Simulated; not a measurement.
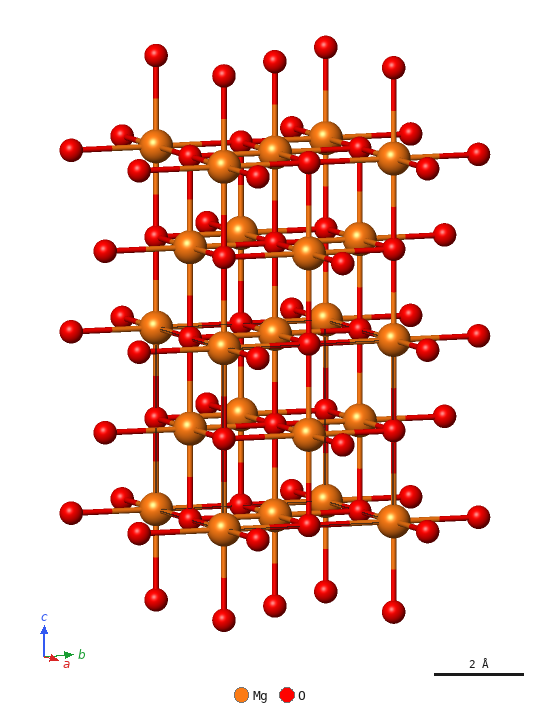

An orthographic ball-and-stick view of the structure, slightly off an axis. The drawing covers 1×1×2 cells, and the solid lines enclose one conventional unit cell. Some neighbours outside the box are added.

MgO, space group Fm-3m (No. 225), a = 4.13 Å, b = 4.13 Å, c = 4.13 Å, α = 90.00°, β = 90.00°, γ = 90.00°.

Run with an electronic-structure code, DFT PBE, scalar-relativistic, plane waves, PAW and these settings: plane waves up to 420 eV, k-points about 0.26 Å⁻¹ apart, no spin polarisation.

**Metal or not?**

An insulator at this level, with a gap of 5.34 eV on the k-mesh (the true edges may lie between mesh points, so the gap can be somewhat smaller).

The structure comes from a measured structure from the Crystallography Open Database. It was relaxed with the program, DFT PBE, scalar-relativistic, plane waves, PAW under a constraint or pressure on the cell, so some stress remains.

At this level of theory the cell isn't at rest (compressed, at 16 GPa), so its distances can differ from those at equilibrium, the more so the softer the solid.

The PBE cell relaxation behind this (2 atoms in its input) needed 2.9 s of wall time on one thread of Intel Xeon 6975P-C (Granite Rapids), with a peak memory of 0.31 GiB. Command: `dft run input.yaml --threads 1 --pin off --max-ram 3072MiB --backend cpu --events-out ev --progress --plain --runs-dir out`. The host was shared, and the program was a development build.
